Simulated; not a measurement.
# How Ta reflects light

Ta, cubic, space group Im3̄m (No. 229); a = 3.303 Å. The run used PBE, from independent transitions between the bands, on a mesh of 18 × 18 × 18 k-points. The carriers enter as a Drude term with a damping of 0.05 eV, which is set by hand.

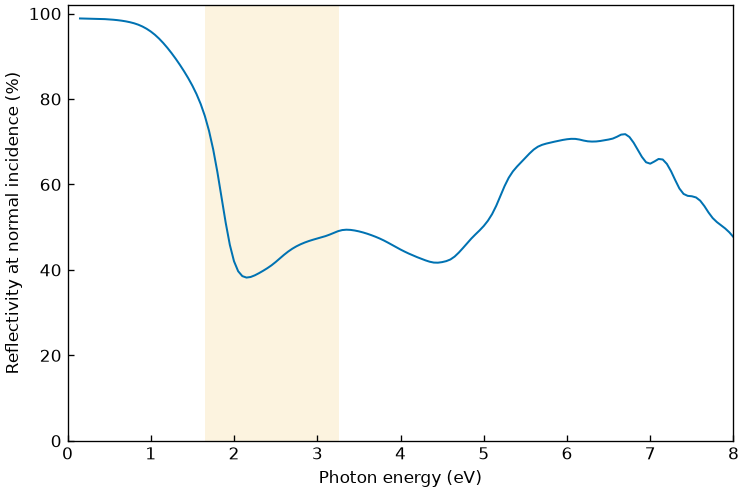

At 0.5 eV the metal reflects 99 % of the light. Within the visible range (shaded) the value runs between 38 and 76 %. Reflectivity falls under one half at 1.9 eV. The carriers alone would have a plasma energy of 8.8 eV; transitions between bands shape the curve as well.

Local fields are left out. Spin–orbit coupling, sizeable for Ta, isn't included.

Values given without a source come from calculations.

The run (SCF and optical response, PBE, Ta, 1 atom, k-mesh 13×13×13, cutoff 420 eV, dense mesh 18×18×18) took 4.8 s on 4 threads of Intel Xeon Platinum 8488C (Sapphire Rapids), shared host.
